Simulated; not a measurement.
# Structure of RhSb

RhSb (space group Pnma, No. 62), with a = 5.956 Å, b = 3.879 Å and c = 6.310 Å. Cell and atoms were relaxed with PBEsol.

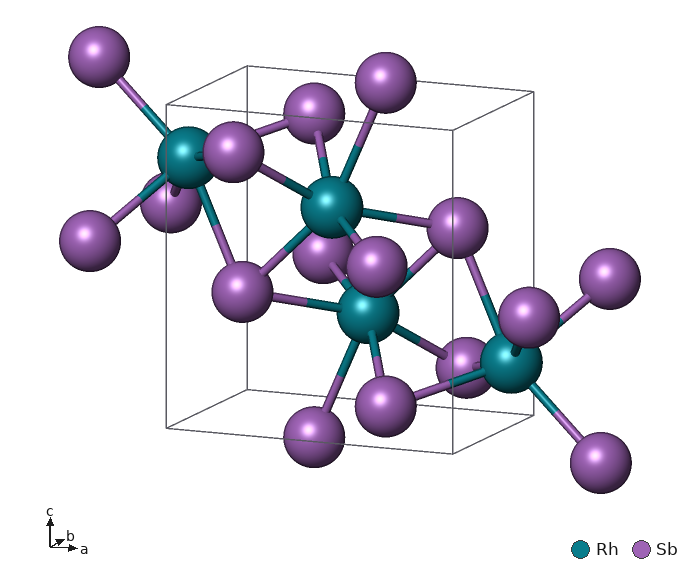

The frame is the conventional cell. Atoms beyond the cell are drawn where they complete the neighbours of those inside.

Each Rh has six Sb neighbours, 2.59–2.76 Å away. Each Sb is bound to six Rh. The bonds link all atoms into one three-dimensional net.

The conventional cell holds 4 formula units in 145.8 Å³, which makes a density of 10.24 g/cm³. Whether RhSb takes this structure at room conditions isn't tested here.

Measured cost: 7 min on 1 thread of Arm Neoverse V2, shared host (cell relaxation, PBEsol, SbRh, 8 atoms, k-mesh 7×10×6, cutoff 420 eV).
